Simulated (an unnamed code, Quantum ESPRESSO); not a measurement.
# Tellurium (P3_121): zone-centre phonons, part 2 of 3

Which modes does Tellurium (P3_121) have at the zone centre?

Quantum ESPRESSO 7.5; DFT LDA, scalar-relativistic, plane waves, GBRV ultrasoft pseudopotentials.

So far. Step 2 (A probe with smearing): A gap of 0.13 eV on this mesh is too small to trust, so smearing is kept; the start stands at -1.9 GPa. Step 4 (Self-consistent run for the response): The cell stands at -0.0047 GPa, close enough for phonons. The relaxed cell has a = 4.263, c = 5.917 Å (conventional setting).

The database entry behind the starting cell differs from later determinations by our own check (inner coordinate of an old entry), so it need not match the best structure at ambient conditions.

### Step 5. Linear response at Γ

At q = 0 one unit cell holds all displacements; symmetry groups them into irreducible representations that are solved one by one. With smeared occupations no response to a homogeneous field can be asked.

ph.in

```
phonons
 &inputph
    prefix='x',
    outdir='./tmp',
    fildyn='g.dyn',
    tr2_ph=1.0d-18,
    alpha_mix(1)=0.4,
    nmix_ph=8,
 /
0.000000000000 0.000000000000 0.000000000000
```

Started as:

```
> OMP_NUM_THREADS=1 mpirun -n 8 ph.x -nk 8 -in ph.in > ph.out
```

What it wrote:

```text
[banners, grids, parts of the stress and lines that vanish by symmetry left out]
[banner, memory and clock lines left out]
Program PHONON v.7.5

     ./tmp/x.save/

     IMPORTANT: XC functional enforced from input :
     Exchange-correlation= PZ
                           (   1   1   0   0   0   0   0)
     Any further DFT definition will be discarded
     Please, verify this is what you really want

     G-vector sticks info

     Reading collected, re-writing distributed wavefunctions in ./tmp/

     Number and degeneracy of irreps per q-point
       N         xq(1)         xq(2)         xq(3)   N irreps
       1   0.000000000   0.000000000   0.000000000       6
        1   1   1   2   2   2

     Calculation of q =    0.0000000   0.0000000   0.0000000

     phonons

     bravais-lattice index     =            4
     lattice parameter (alat)  =       8.0560  a.u.
     unit-cell volume          =     628.5024 (a.u.)^3
     number of atoms/cell      =            3
     number of atomic types    =            1
     kinetic-energy cut-off    =      40.0000  Ry
     charge density cut-off    =     240.0000  Ry
     convergence threshold     =      1.0E-18
     beta                      =       0.4000
     number of iterations used =            8
     Exchange-correlation= PZ
                           (   1   1   0   0   0   0   0)

     celldm(1)=    8.05603  celldm(2)=    0.00000  celldm(3)=    1.38808
     celldm(4)=    0.00000  celldm(5)=    0.00000  celldm(6)=    0.00000

     crystal axes: (cart. coord. in units of alat)
               a(1) = (  1.0000  0.0000  0.0000 )
               a(2) = ( -0.5000  0.8660  0.0000 )
               a(3) = (  0.0000  0.0000  1.3881 )

     reciprocal axes: (cart. coord. in units 2 pi/alat)
               b(1) = (  1.0000  0.5774 -0.0000 )
               b(2) = (  0.0000  1.1547  0.0000 )
               b(3) = (  0.0000 -0.0000  0.7204 )

     Atoms inside the unit cell:

     Cartesian axes

     site n.  atom      mass           positions (alat units)
        1  Te    127.6000   tau(    1) = (    0.29234    0.00000    0.46269  )
        2  Te    127.6000   tau(    2) = (   -0.14617    0.25317    0.92538  )
        3  Te    127.6000   tau(    3) = (    0.35383    0.61285    0.00000  )

     Computing dynamical matrix for
                    q = (   0.0000000   0.0000000   0.0000000 )

      7 Sym.Ops. (with q -> -q+G )

     G cutoff =  394.5423  (  39451 G-vectors)     FFT grid: ( 40, 40, 60)
     G cutoff =  263.0282  (  21489 G-vectors)  smooth grid: ( 36, 36, 45)

     number of k points=    72  Gaussian smearing, width (Ry)=  0.0020
                       cart. coord. in units 2pi/alat
        k(    1) = (   0.0000000   0.0000000   0.0000000), wk =   0.0033333
        k(    2) = (   0.0000000   0.0000000   0.1200703), wk =   0.0066667
        k(    3) = (   0.0000000   0.0000000   0.2401406), wk =   0.0066667
        [... further k-points left out ...]

     PseudoPot. # 1 for Te read from file:
     ./pseudo/Te.upf
     Pseudo is Ultrasoft + core correction, Zval =  6.0
     Using radial grid of  891 points,  5 beta functions with:
                l(1) =   0
                l(2) =   0
                l(3) =   1
                l(4) =   1
                l(5) =   2
     Q(r) pseudized with  6 coefficients,  rinner =    1.800   1.800   1.800
                                                       1.800   1.800

     Mode symmetry, D_3 (32)    point group:

     Atomic displacements:
     There are    6 irreducible representations

     Representation     1      1 modes -  To be done

     Representation     2      1 modes -  To be done

     Representation     3      1 modes -  To be done

     Representation     4      2 modes -  To be done

     Representation     5      2 modes -  To be done

     Representation     6      2 modes -  To be done

     Alpha used in Ewald sum =   2.4000

     Representation #   1 mode #   1

     Self-consistent Calculation

     Pert. #  1: Fermi energy shift (Ry) =     7.8734E+01     5.5511E-17

      iter #   1   av.it.:   5.5
      thresh= 1.000E-02 alpha_mix =  0.400 |ddv_scf|^2 =  1.835E-07

     Pert. #  1: Fermi energy shift (Ry) =    -4.2751E-01     1.7347E-18

      iter #   2   av.it.:  10.3
      thresh= 4.284E-05 alpha_mix =  0.400 |ddv_scf|^2 =  2.282E-08

     Pert. #  1: Fermi energy shift (Ry) =     4.7473E-02    -1.7347E-18

      iter #   3   av.it.:  11.0
      thresh= 1.511E-05 alpha_mix =  0.400 |ddv_scf|^2 =  2.169E-09

     Pert. #  1: Fermi energy shift (Ry) =     3.1743E-03    -1.0842E-19

      iter #   4   av.it.:  11.7
      thresh= 4.657E-06 alpha_mix =  0.400 |ddv_scf|^2 =  6.962E-12

     Pert. #  1: Fermi energy shift (Ry) =    -2.2101E-02     6.7763E-21

      iter #   5   av.it.:  11.5
      thresh= 2.639E-07 alpha_mix =  0.400 |ddv_scf|^2 =  4.426E-13

     Pert. #  1: Fermi energy shift (Ry) =    -2.1775E-02    -6.7763E-21

      iter #   6   av.it.:  11.0
      thresh= 6.653E-08 alpha_mix =  0.400 |ddv_scf|^2 =  2.583E-14

     Pert. #  1: Fermi energy shift (Ry) =    -2.1940E-02     3.3881E-21

      iter #   7   av.it.:  11.3
      thresh= 1.607E-08 alpha_mix =  0.400 |ddv_scf|^2 =  3.421E-16

     Pert. #  1: Fermi energy shift (Ry) =    -2.1798E-02     3.3881E-21

      iter #   8   av.it.:  11.2
      thresh= 1.850E-09 alpha_mix =  0.400 |ddv_scf|^2 =  1.894E-17

     Pert. #  1: Fermi energy shift (Ry) =    -2.1811E-02     3.3881E-21

      iter #   9   av.it.:  11.3
      thresh= 4.352E-10 alpha_mix =  0.400 |ddv_scf|^2 =  1.112E-18

     Pert. #  1: Fermi energy shift (Ry) =    -2.1812E-02     3.3881E-21

      iter #  10   av.it.:  11.2
      thresh= 1.054E-10 alpha_mix =  0.400 |ddv_scf|^2 =  1.915E-20

     End of self-consistent calculation

     Convergence has been achieved

     Representation #   2 mode #   2

     Self-consistent Calculation
      iter #   1   av.it.:   5.4
      thresh= 1.000E-02 alpha_mix =  0.400 |ddv_scf|^2 =  9.325E-08
      iter #   2   av.it.:  10.3
      thresh= 3.054E-05 alpha_mix =  0.400 |ddv_scf|^2 =  1.880E-08
      iter #   3   av.it.:  11.2
      thresh= 1.371E-05 alpha_mix =  0.400 |ddv_scf|^2 =  1.056E-09
      iter #   4   av.it.:  11.6
      thresh= 3.249E-06 alpha_mix =  0.400 |ddv_scf|^2 =  6.340E-12
[...]
End of self-consistent calculation

     Convergence has been achieved

     Representation #   3 mode #   3

     Self-consistent Calculation
[...]
End of self-consistent calculation

     Convergence has been achieved

     Representation #   4 modes #   4   5

     Self-consistent Calculation
[...]
End of self-consistent calculation

     Convergence has been achieved

     Representation #   5 modes #   6   7

     Self-consistent Calculation
[...]
End of self-consistent calculation

     Convergence has been achieved

     Representation #   6 modes #   8   9

     Self-consistent Calculation
[...]
iter #   4   av.it.:  11.9
      thresh= 3.184E-06 alpha_mix =  0.400 |ddv_scf|^2 =  1.526E-10
      iter #   5   av.it.:  12.6
      thresh= 1.235E-06 alpha_mix =  0.400 |ddv_scf|^2 =  1.014E-12
      iter #   6   av.it.:  12.5
      thresh= 1.007E-07 alpha_mix =  0.400 |ddv_scf|^2 =  1.001E-13
      iter #   7   av.it.:  12.4
      thresh= 3.163E-08 alpha_mix =  0.400 |ddv_scf|^2 =  1.154E-14
      iter #   8   av.it.:  11.8
      thresh= 1.074E-08 alpha_mix =  0.400 |ddv_scf|^2 =  5.470E-16
      iter #   9   av.it.:  12.1
      thresh= 2.339E-09 alpha_mix =  0.400 |ddv_scf|^2 =  8.827E-18
      iter #  10   av.it.:  12.2
      thresh= 2.971E-10 alpha_mix =  0.400 |ddv_scf|^2 =  3.586E-19

     End of self-consistent calculation

     Convergence has been achieved

     Number of q in the star =    1
     List of q in the star:
          1   0.000000000   0.000000000   0.000000000

     Diagonalizing the dynamical matrix

     q = (    0.000000000   0.000000000   0.000000000 )

 **************************************************************************
     freq (    1) =      -0.181843 [THz] =      -6.065621 [cm-1]
     freq (    2) =      -0.171048 [THz] =      -5.705554 [cm-1]
     freq (    3) =      -0.171048 [THz] =      -5.705554 [cm-1]
     freq (    4) =       2.367254 [THz] =      78.963094 [cm-1]
     freq (    5) =       2.367254 [THz] =      78.963094 [cm-1]
     freq (    6) =       2.683975 [THz] =      89.527754 [cm-1]
     freq (    7) =       2.816727 [THz] =      93.955885 [cm-1]
     freq (    8) =       3.751512 [THz] =     125.136959 [cm-1]
     freq (    9) =       3.751512 [THz] =     125.136959 [cm-1]
 **************************************************************************

     Mode symmetry, D_3 (32)    point group:

     freq (   1-   1) =         -6.1  [cm-1]   --> A_2             I
     freq (   2-   3) =         -5.7  [cm-1]   --> E               I+R
     freq (   4-   5) =         79.0  [cm-1]   --> E               I+R
     freq (   6-   6) =         89.5  [cm-1]   --> A_2             I
     freq (   7-   7) =         94.0  [cm-1]   --> A_1             R
     freq (   8-   9) =        125.1  [cm-1]   --> E               I+R
```

Numbers from this step:

```
largest acoustic frequency at the zone centre before the sum rule : -6.07 cm⁻¹
highest optical zone-centre mode (no LO-TO term)                  : 125.1 cm⁻¹
lowest optical zone-centre mode                                   : 78.96 cm⁻¹
```

The acoustic modes at Γ come out as far as 6.1 cm⁻¹ from zero, where they should vanish, a small numerical error.

### Step 6. Zone-centre analysis

A rigid shift of the crystal must cost nothing, but grids and finite bases break this; the acoustic sum rule is imposed before the matrix is diagonalised again.

dynmat.in

```
 &input
    fildyn='g.dyn',
    asr='crystal',
    fileig='dynmat.eig',
 /
```

Started as:

```
> dynmat.x -in dynmat.in > dynmat.out
```

What it wrote:

```text
[banner, memory and clock lines left out]
Program DYNMAT v.7.5

     Reading Dynamical Matrix from file g.dyn
     ...Force constants read
     ...epsilon and Z* not read (not found on file)
     Acoustic Sum Rule: || Z*(ASR) - Z*(orig)|| =    0.000000E+00
     Acoustic Sum Rule: ||dyn(ASR) - dyn(orig)||=    5.728251E-04
     A direction for q was not specified:TO-LO splitting will be absent

     Polarizability (A^3 units)
     multiply by 1.000000 for Clausius-Mossotti correction
         0.000000    0.000000    0.000000
         0.000000    0.000000    0.000000
         0.000000    0.000000    0.000000

     IR activities are in (D/A)^2/amu units

# mode   [cm-1]    [THz]      IR
    1     -0.00   -0.0000    0.0000
    2     -0.00   -0.0000    0.0000
    3      0.00    0.0000    0.0000
    4     78.96    2.3673    0.0000
    5     78.96    2.3673    0.0000
    6     89.53    2.6840    0.0000
    7     93.96    2.8167    0.0000
    8    125.14    3.7515    0.0000
    9    125.14    3.7515    0.0000

[end of the log left out, with the tail of the file of modes that dynmat.x writes under the same name]
```

Unit eigenvectors of the mass-weighted matrix after the sum rule; no LO-TO term. Modes at Γ:

```
mode  frequency (cm⁻¹)  symmetry
   1               0.0  acoustic
   2               0.0  acoustic
   3               0.0  acoustic
   4              79.0         E
   5              79.0         E
   6              89.5        A2
   7              94.0        A1
   8             125.1         E
   9             125.1         E
```

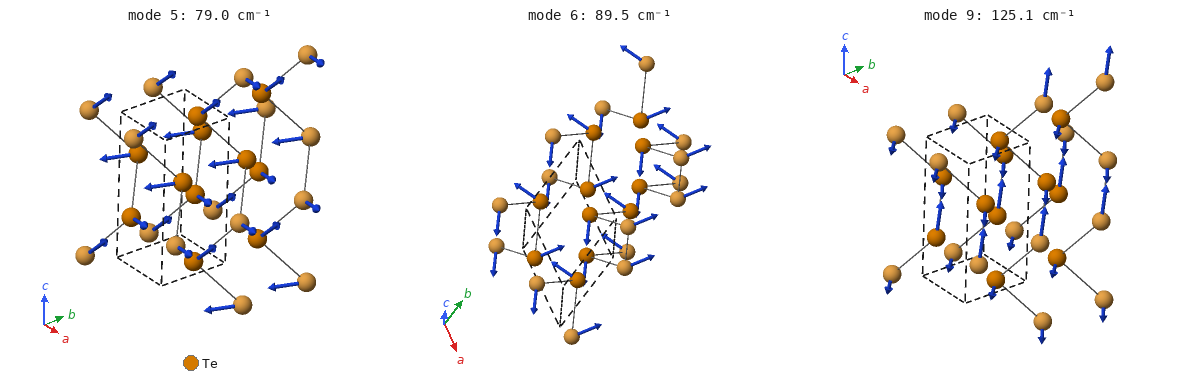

Displacement patterns of modes 5, 6 and 9 at Γ; arrows are exaggerated. 1×2×1 cells are drawn. Some periodic images of atoms are drawn too.

The rule moves no optical mode by more than 0.1 cm⁻¹.

### Step 7. Sum rules set otherwise: a sum rule for molecules or wires on a crystal

This rule also removes rotations, which suits molecules and not a crystal; it is tried to see the harm.

dynmat.in

```
 &input
    fildyn='g.dyn',
    asr='zero-dim',
    fileig='dynmat.eig',
 /
```

Started as:

```
> dynmat.x -in dynmat.in > dynmat.out
```

What it wrote:

```text
[banner, memory and clock lines left out]
Program DYNMAT v.7.5

     Reading Dynamical Matrix from file g.dyn
     ...Force constants read
     ...epsilon and Z* not read (not found on file)
     Acoustic Sum Rule: || Z*(ASR) - Z*(orig)|| =    0.000000E+00
     Acoustic Sum Rule: ||dyn(ASR) - dyn(orig)||=    1.713526E-01
     A direction for q was not specified:TO-LO splitting will be absent

     Polarizability (A^3 units)
     multiply by 1.000000 for Clausius-Mossotti correction
         0.000000    0.000000    0.000000
         0.000000    0.000000    0.000000
         0.000000    0.000000    0.000000

     IR activities are in (D/A)^2/amu units

# mode   [cm-1]    [THz]      IR
    1     -0.00   -0.0000    0.0000
    2     -0.00   -0.0000    0.0000
    3      0.00    0.0000    0.0000
    4      0.00    0.0000    0.0000
    5      0.00    0.0000    0.0000
    6      0.00    0.0000    0.0000
    7     84.66    2.5380    0.0000
    8    111.26    3.3356    0.0000
    9    117.55    3.5241    0.0000

[end of the log left out, with the tail of the file of modes that dynmat.x writes under the same name]
```

The program raised no error, yet the settings are not those of a careful run.

The fault: a sum rule for molecules or wires on a crystal; 3 optical modes are projected out to zero frequency, as if they were rotations.

For a crystal the rule has to be 'simple' or 'crystal'.

Zone-centre frequencies as printed; negative means imaginary. Modes:

```
mode  frequency (cm⁻¹)
   1                 0
   2                 0
   3                 0
   4                 0
   5                 0
   6                 0
   7             84.66
   8             111.3
   9             117.5
```

### Step 8. Cross-check with the unnamed code

The same cell goes through another code, with its own cutoff. The potentials differ. Its k mesh is centred on Γ.

This step: DFT LDA, scalar-relativistic, plane waves, PseudoDojo norm-conserving pseudopotentials (unnamed code).

input.yaml

```yaml
crystal:
  lattice:
    - [4.2630672776, 0.0, 0.0]
    - [-2.1315336377, 3.6919245611, 0.0]
    - [0.0, 0.0, 5.9174602988]
  atoms:
    - { symbol: Te, position: [0.292336488, 0.0, 0.3333333333] }
    - { symbol: Te, position: [0.0, 0.292336488, 0.6666666667] }
    - { symbol: Te, position: [0.707663512, 0.707663512, 0.0] }
kpoints:
  mp_grid: { grid: [10, 10, 6] }
hamiltonian:
  xc: lda
  pseudopotentials: { kind: nc, accuracy: standard }
scf:
  occupations: { method: gaussian, width: 0.02721 }
output:
  eigenvalues: true
phonons:
  method: dfpt
```

Started as:

```
> dft run input.yaml --threads 8 --pin off --max-ram 16384MiB --backend cpu --events-out ev --progress --plain --runs-dir out
```

What it wrote:

```text
zone centre: on kpoints.mp_grid the ground state, and the responses unless they are solved on pairs of k-points, stand on 172 of the mesh's 600 k-points, reduced under 2 symmetry operations, with k and −k counted as one. Each operation leaves every solved displacement unchanged or reverses it
Engine: dft, x86_64-unknown-linux-gnu
Pseudopotentials: kind: nc
Pseudopotential: Te, nc, valence charge 16, recommended cutoff 1120 eV (normal), Te.nc.paw (PseudoDojo's, or run here from an input of PseudoDojo's; its table is named by hamiltonian.pseudopotentials.accuracy)
Functional definition: SPW92
  exchange = slater_x
  correlation = pw_c
Crystal: 3 atoms, lattice volume = 93.134 Å³
Basis set: ecut = 1120 eV, 7935 PW (Γ), exchange–correlation on 96×96×144 points (8 copies of the dense FFT grid, shifted against one another)
Bands: 29, of which v1, the nominal top of the filled ones, is band 24 counted from 1 (23 counted from 0)
Symmetry: 6 space group operations
k-points: 172 of 600 (irreducible under 2 space group operations, time reversal used)
Non-local potential: Te, projectors of the file, l = 0: 3, l = 1: 2, l = 2: 2, l = 3: 2
Initial density: superposition of atomic densities (chi_scale 0.1, normalization cell)
Initial wavefunctions: pseudopotential atomic-orbital guess
Functional: x = slater, c = lda
SCF iter   1: F=—  HF=-8535.699740 eV  |F-HF|=—  |Δ(HF+E_count)|=         —  Δρ=1.38e-2  dr2=1.30e-1  ethr=3.10e-3  ⟨swp⟩=7.7  Hψ=22759  notcnv=0
preconditioner: auto → Resta (q_TF=auto, 2.443 Å⁻¹)  ε∞=4.4  [insulator: Δε(μ)=0.224 eV  Ē_g=8.792 eV  σ=0.027 eV  W_gap=1.00  n_scr=22 (ndim 8)  ℏωp=16.3 eV  f_vac=0.001  D(μ)=0.00/eV (n_scr^D=0)  ε∞_Penn≈4.4]
SCF iter   2: F=—  HF=-8535.682129 eV  |F-HF|=—  |Δ(HF+E_count)|=   1.76e-2  Δρ=7.82e-3  dr2=4.03e-2  ethr=2.71e-4  ⟨swp⟩=1.9  Hψ=6713  notcnv=0  defer=52
SCF iter   3: F=—  HF=-8535.675645 eV  |F-HF|=—  |Δ(HF+E_count)|=   6.48e-3  Δρ=1.15e-3  dr2=7.99e-4  ethr=8.40e-5  ⟨swp⟩=3.2  Hψ=7726  notcnv=0  defer=171
SCF iter   4: F=—  HF=-8535.675586 eV  |F-HF|=—  |Δ(HF+E_count)|=   5.89e-5  Δρ=3.02e-4  dr2=8.75e-5  ethr=1.67e-6  ⟨swp⟩=2.0  Hψ=7378  notcnv=0  defer=171
SCF iter   5: F=—  HF=-8535.675588 eV  |F-HF|=—  |Δ(HF+E_count)|=   1.56e-6  Δρ=7.21e-5  dr2=4.40e-6  ethr=1.82e-7  ⟨swp⟩=3.0  Hψ=9161  notcnv=0  defer=171
SCF iter   6: F=—  HF=-8535.675853 eV  |F-HF|=—  |Δ(HF+E_count)|=   2.65e-4  Δρ=2.33e-5  dr2=3.03e-7  ethr=9.17e-9  ⟨swp⟩=2.0  Hψ=7466  notcnv=0  defer=171
SCF iter   7: F=—  HF=-8535.675852 eV  |F-HF|=—  |Δ(HF+E_count)|=   3.43e-8  Δρ=3.86e-6  dr2=8.42e-9  ethr=6.31e-10  ⟨swp⟩=2.1  Hψ=8659  notcnv=0  defer=171
SCF iter   8: F=—  HF=-8535.675852 eV  |F-HF|=—  |Δ(HF+E_count)|=  2.04e-10  Δρ=3.75e-7  dr2=1.09e-10  ethr=1.75e-11  ⟨swp⟩=2.0  Hψ=8894  notcnv=0  defer=171
SCF iter   9: F=-8535.675852 eV  HF=-8535.675852 eV  |F-HF|=5.46e-12  |Δ(HF+E_count)|=  5.28e-11  Δρ=9.70e-8  dr2=5.45e-12  ethr=1.00e-12  ⟨swp⟩=12.2  Hψ=27622  notcnv=0
SCF 1 converged in 9 iterations: F = -8535.675852 eV  dr2 = 5.45e-12
DFPT response loops at Γ: preconditioner auto → Resta (q_TF=auto, 2.443 Å⁻¹)  ε∞=17.7 (no band partly filled); β = 1.00, the filter's whole step (`scf.mixing.beta` (0.50) is not read by the response loops at its default; to damp them type it under 1.00, their step now; it binds the ground state too); Broyden in place of MSR1
SCF converged after 9 iterations
Free energy (F): -8535.675852 eV
Harris-Foulkes:  -8535.675852 eV  (|F-HF|=5.46e-12)
Internal energy: -8535.675852 eV  (E = F + TS)
E sigma→0 (E₀):  -8535.675852 eV
Fermi energy:    10.210749 eV
--- Per-component energies (eV) ---
  E_band       = -736.038234
  E_kinetic    = 4636.456286
  E_local      = -5928.047816  (includes V_loc(G=0)·N_el)
  E_nonlocal   = -2358.828646
  E_hartree    = 2070.678009
  E_xc         = -1975.231889
  E_vxc        = -1226.974187  (∫ρ·V_xc dr)
  E_ewald      = -4980.701796
  E_smearing   = -0.000000  (= −TS)
  E_closure    = 0.000000  (closes the sum)
  Σ components = -8535.675852   (vs F -8535.675852, Δ=0.00e0)
--- Band table (eV; the first three rows and the last of 172) ---
  k-point 0: bands = [... 20 lower, 7.6354, 8.3227, 8.3227, 8.8646, 11.2129, 11.2129, 11.8793, 15.0536, ... 1 higher]
  k-point 1: bands = [... 20 lower, 7.7007, 8.4611, 8.6805, 8.9385, 10.9543, 10.9968, 11.5793, 14.3944, ... 1 higher]
  k-point 2: bands = [... 20 lower, 7.5946, 8.7788, 9.1516, 9.1905, 10.4807, 10.5529, 10.9461, 13.9566, ... 1 higher]
  k-point 171: bands = [... 20 lower, 6.2675, 6.6546, 7.5695, 9.1004, 11.3661, 12.6018, 13.5588, 14.1661, ... 1 higher]
--- Phonons (Γ-DFPT): 3 representative perturbations + reference, on 172 of 600 k-points (Σ response iterations 12) ---
  k mesh reduced under 2 symmetry operations, with k and −k counted as one. Each operation leaves every solved displacement unchanged or reverses it
  ASR residual: 1.846e-4 → 0.000e0 eV/Å²; symmetrization residual: 7.442e-5 eV/Å²
  ASR residual per site (eV/Å²): 1.85e-4 1.63e-4 1.63e-4
  Γ frequencies (cm⁻¹): 0.00 0.00 0.00 75.91 75.91 86.99 88.47 121.70 121.70
  non-analytic LO–TO correction: not included (Born effective charges unavailable; polar crystals: no LO–TO splitting at Γ)
```

Wall time 81 s (8 threads); peak memory 5.6 GiB.

Numbers from this step:

| Item | Value |
| --- | --- |
| gap on the k-mesh | 0.1911 eV |
| sum-rule residual before enforcement | 1.85e-4 eV/Å² |
| highest optical zone-centre mode (no LO-TO term) | 121.7 cm⁻¹ |
| lowest optical zone-centre mode | 75.91 cm⁻¹ |

### Step 9. The two compared: QE GBRV and the unnamed code, PseudoDojo

Worked out from the results:

```
root-mean-square difference : 3.63 cm⁻¹
largest difference          : 5.49 cm⁻¹
```

(Continued in part 3 of 3.)

[Host names and launcher messages were left out of these logs when they were recorded.]

[Logs are printed without paths, hosts, clocks, repeated set-up lines and the standing remarks that a program may print on its own settings, such as how far it seeks lower states.]

[Hosts, paths, dates, database ids (printed as entryN), source tags and the programs' standing remarks are cut or masked in the printed files.]
